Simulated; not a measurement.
# CaSe (Fm-3m): from the cell to its phonons, part 2 of 2

How does CaSe (Fm-3m) vibrate, and is this structure a minimum?

DFT PBE, scalar-relativistic, plane waves, PAW.

So far. Step 3 (Relaxing to small forces for the phonons): The forces vanish by symmetry and the pressure is 0.005 GPa, within the tolerances set. The cell now holds 26.44 Å³/atom. The relaxed cell has a = 5.958 Å (conventional setting).

The database entry behind the starting cell differs from later determinations by our own check (0.1 to 0.3 % short, probably kX units), so it need not match the best structure at ambient conditions.

**4. Zone-centre response**

The zone centre is the only wavevector solved here; it holds the modes that light can see, as far as symmetry allows. The response to a homogeneous field gives the Born charges and the dielectric tensor.

Input file input.yaml:

```yaml
crystal:
  lattice:
    - [0.0, 2.9789659855, 2.9789659855]
    - [2.9789659855, 0.0, 2.9789659855]
    - [2.9789659855, 2.9789659855, 0.0]
  atoms:
    - { symbol: Ca, position: [0.0, 0.0, 0.0] }
    - { symbol: Se, position: [0.5, 0.5, 0.5] }
kpoints:
  mp_grid: { grid: [8, 8, 8] }
hamiltonian:
  xc: pbe
scf:
  occupations: { method: fixed }
output:
  eigenvalues: true
phonons:
  method: dfpt
  dielectric: true
  rigid_motions: translations
```

On the command line:

```console
dft run input.yaml --threads 4 --pin off --max-ram 7168MiB --backend cpu --events-out ev --progress --plain --runs-dir out
```

Numbers of over 12 decimals in the logs are rounded to 6 here.

The log of the run:

```text
[...]
Crystal: 2 atoms, lattice volume = 52.872 Å³
Basis set: ecut = 420 eV, 1037 PW (Γ), exchange–correlation on 60×60×60 points (8 copies of the dense FFT grid, shifted against one another)
Bands: 17, of which v1, the nominal top of the filled ones, is band 13 counted from 1 (12 counted from 0)
Symmetry: 48 space group operations
k-points: 59 of 512 (irreducible under 8 space group operations, time reversal used)
[...]
SCF iter   1: F=—  HF=-7290.003169 eV  |F-HF|=—  |Δ(HF+E_count)|=         —  Δρ=5.55e-4  dr2=1.75e-4  ethr=1.77e-3  ⟨swp⟩=4.1  Hψ=4842  notcnv=0  defer=25
[...]
SCF iter   8: F=-7290.003036 eV  HF=-7290.003036 eV  |F-HF|=5.55e-11  |Δ(HF+E_count)|=  1.41e-10  Δρ=2.24e-7  dr2=5.54e-11  ethr=1.00e-12  ⟨swp⟩=7.8  Hψ=5921  notcnv=0
SCF 1 converged in 8 iterations: F = -7290.003036 eV  dr2 = 5.54e-11
[...]
DFPT response loops at Γ: preconditioner auto → none (the input reference at scf.mixing.eps_inf says where Resta's filter doesn't serve); β = 0.50; Broyden in place of MSR1
── the response to a field inside a basis, on 8×8×8 k-points: an SCF that follows is theirs, and a resumed run solves both again ──
Bands: 14, of which v1, the nominal top of the filled ones, is band 13 counted from 1 (12 counted from 0)
k-points: 60 of 512 (irreducible under 12 space group operations)
[...]
Eigensolver: Dense (60 Hₖ)
SCF iter   1: F=—  HF=-7290.000036 eV  |F-HF|=—  |Δ(HF+E_count)|=         —  Δρ=8.09e-5  dr2=7.39e-7  ethr=1.00e-1
[...]
SCF iter   3: F=-7290.000039 eV  HF=-7290.000039 eV  |F-HF|=5.56e-8  |Δ(HF+E_count)|=   8.44e-7  Δρ=1.19e-5  dr2=3.70e-8  ethr=7.83e-10
SCF 1 converged in 3 iterations: F = -7290.000039 eV  dr2 = 3.70e-8
[...]
SCF converged after 8 iterations
Free energy (F): -7290.003036 eV
[...]
Internal energy: -7290.003036 eV  (E = F + TS)
E sigma→0 (E₀):  -7290.003036 eV
Fermi energy:    6.830703 eV
[...]
--- Band table (eV; the first three rows and the last of 59) ---
  k-point 0: bands = [... 9 lower, -4.8930, 6.8307, 6.8307, 6.8307, 10.0626, 10.5482, 10.5482, 10.5482]
  k-point 1: bands = [... 9 lower, -4.8058, 6.0814, 6.6029, 6.6029, 10.4119, 10.7529, 10.7529, 11.0667]
  k-point 2: bands = [... 9 lower, -4.5847, 4.8773, 6.1620, 6.1620, 10.5422, 11.2532, 11.2532, 12.4398]
  k-point 58: bands = [... 9 lower, -4.2590, 4.9013, 4.9013, 5.2077, 11.2148, 11.2148, 12.0196, 12.4833]
--- Phonons (Γ-DFPT): 2 representative perturbations + reference, on 59 of 512 k-points (Σ response iterations 6) ---
  k mesh reduced under 8 symmetry operations, with k and −k counted as one. Each operation leaves every solved perturbation unchanged. A smaller set is not considered because the run solves the response to a homogeneous field
  ASR residual: 1.354e-4 → 0.000e0 eV/Å²; symmetrization residual: 5.182e-6 eV/Å²
  ASR residual per site (eV/Å²): 1.33e-4 1.35e-4
  Γ frequencies (cm⁻¹): 0.00 0.00 0.00 169.19 169.19 169.19
  ε∞ (high-frequency dielectric tensor):
        5.623743     0.000000     0.000000
        0.000000     5.623743     0.000000
        0.000000     0.000000     5.623743
  ε⁰ (static dielectric tensor: ions relaxed, cell fixed):
       12.539766    -0.000000     0.000000
       -0.000000    12.539766    -0.000000
        0.000000    -0.000000    12.539766
  ε⁰ − ε∞ (ionic part):
        6.916023    -0.000000     0.000000
       -0.000000     6.916023    -0.000000
        0.000000    -0.000000     6.916023
  softest optical mode at Γ: 169.19 cm⁻¹; the repairs (sum rule, projections) moved no ω² at Γ by more than (1.06 cm⁻¹)²
  Born effective charges Z* (e; rows j = field, columns β = displacement):
    site 0:
         2.37812   -0.00000   -0.00000
        -0.00000    2.37812    0.00000
         0.00000    0.00000    2.37812
    site 1:
        -2.37812    0.00000    0.00000
         0.00000   -2.37812   -0.00000
        -0.00000   -0.00000   -2.37812
  Z* charge neutrality: 5.546e-4 e pre-enforcement
  solved inside a basis spanned on kpoints, on 8×8×8 k-points, its susceptibility summed on 12×12×12: ε∞ is read to err by 1.5e-2, Z* by 1.7e-2 e (field_mesh: kpoints solves on kpoints); Z* is corrected for what the basis lacks
  optical modes at Γ without the LO–TO term, one row a degenerate level:
      ω (cm⁻¹)  modes    IR ((D/Å)²/amu)
        169.19      3            14.7232
  optical modes at Γ + LO–TO along q̂ = [1.0000, 0.0000, 0.0000]:
      ω (cm⁻¹)  modes    IR ((D/Å)²/amu)
        169.19      2             9.8155
        252.65      1             4.9077
  optical modes at Γ + LO–TO along q̂ = [0.0000, 1.0000, 0.0000]:
      ω (cm⁻¹)  modes    IR ((D/Å)²/amu)
        169.19      2             9.8155
        252.65      1             4.9077
  optical modes at Γ + LO–TO along q̂ = [0.0000, 0.0000, 1.0000]:
      ω (cm⁻¹)  modes    IR ((D/Å)²/amu)
        169.19      2             9.8155
        252.65      1             4.9077
```

The job ended after 13 s (4 threads of Arm Neoverse V2, shared host; peak memory 0.54 GiB; 46 s of CPU time).

This step gave:

```
sum-rule residual before enforcement                    : 1.35e-4 eV/Å²
miss of the charge sum rule                             : 5.55e-4 e
estimated error of the dielectric tensor                : 0.01453
estimated error of the Born charges                     : 0.01713 e
point group                                             : m-3m
highest optical mode at the zone centre (no LO-TO term) : 169.2 cm⁻¹
lowest optical zone-centre mode                         : 169.2 cm⁻¹
mean high-frequency dielectric constant                 : 5.624
largest Born charge (third of the trace)                : 2.378 e
mean static dielectric constant                         : 12.54
top of the zone-centre spectrum with the field          : 252.7 cm⁻¹
```

Without the LO-TO term. Patterns of degenerate modes are one choice out of their space. Modes at Γ, with each element's share of the kinetic energy:

```csv
mode,frequency (cm⁻¹),symmetry,Ca %,Se %
1,0.0,acoustic,34,66
2,0.0,acoustic,34,66
3,0.0,acoustic,34,66
4,169.2,T1u,66,34
5,169.2,T1u,66,34
6,169.2,T1u,66,34
```

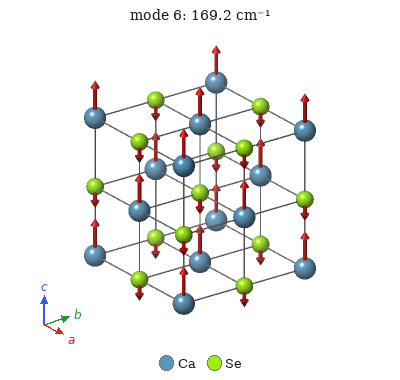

Displacement patterns of mode 6 at Γ; arrows are exaggerated. Some periodic images of atoms are drawn too.

Optical modes at the zone centre, without and with the macroscopic field of the longitudinal modes; each column is sorted by frequency, so a row need not hold one and the same mode. Modes with and without the field, by row:

```csv
rank among optical modes,no field (cm⁻¹),"q along (1, 0, 0) (cm⁻¹)"
1,169.2,169.2
2,169.2,169.2
3,169.2,252.7
```

Born charge (rows field, columns displacement) (e), principal values of the symmetric part by kind of site:

```csv
atom,atoms with these values,low,middle,high,mean
Ca1,1,2.38,2.38,2.38,2.38
Se2,1,-2.38,-2.38,-2.38,-2.38
```

In full for Se2:

```
-2.38  0.00  0.00
 0.00 -2.38  0.00
 0.00  0.00 -2.38
```

High-frequency dielectric tensor:

```
5.62 0.00 0.00
0.00 5.62 0.00
0.00 0.00 5.62
```

Static dielectric tensor (ions relaxed, fixed cell):

```
12.54  0.00  0.00
 0.00 12.54  0.00
 0.00  0.00 12.54
```

Transverse modes. Infrared lines, with heights relative to the strongest:

```csv
position (cm⁻¹),label,relative intensity
169,T1u,100
```

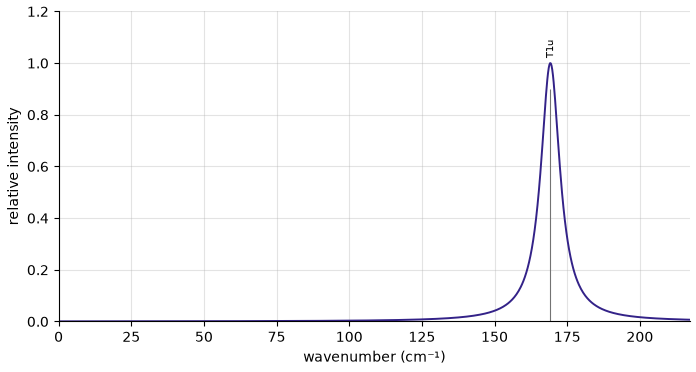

The infrared spectrum, broadened with Lorentzians of width 8 cm⁻¹; bars mark the lines.

Before it was imposed, the acoustic sum rule was missed by 1.4e-4 eV/Å² and the charge sum rule by 5.5e-4 e. Small misses are needed for a sound result but don't prove that mesh and cutoff are converged. The lowest optical mode is real, 169 cm⁻¹.

**5. Summary of results**

```
space group after relaxation (within 0.01 Å)            : Fm-3m
volume per atom                                         : 26.4 Å³
gap on the k-mesh                                       : 2.08 eV
highest optical mode at the zone centre (no LO-TO term) : 169 cm⁻¹
top of the zone-centre spectrum with the field          : 253 cm⁻¹
lowest optical zone-centre mode                         : 169 cm⁻¹
mean high-frequency dielectric constant                 : 5.62
mean static dielectric constant                         : 12.5
largest Born charge (third of the trace)                : 2.38 e
imaginary modes at Γ (the only wavevector solved)       : none
```

In words: The structure is stable against zone-centre distortions, since no mode there is imaginary; other wavevectors were not solved, so zone-boundary instabilities are untested. Without the field, the optical modes at Γ form one degenerate level at 169 cm⁻¹. No dispersion was computed. The highest mode in this list at Γ, 169.2 cm⁻¹, has its largest share on Ca (66 % of the kinetic energy). With the macroscopic field of the longitudinal modes the top of the zone-centre spectrum lies at 253 cm⁻¹, against 169 cm⁻¹ without it. Lattice motion raises the mean dielectric constant from 5.624 to 12.54. The strongest infrared line is at 169 cm⁻¹. These are harmonic frequencies at zero temperature: anharmonic shifts, linewidths and thermal expansion are left out.

[Logs are printed without paths, hosts, clocks, repeated set-up lines and the standing remarks that a program may print on its own settings, such as how far it seeks lower states.]

[Hosts, paths, dates, database ids (printed as entryN), source tags and the programs' standing remarks are cut or masked in the printed files.]
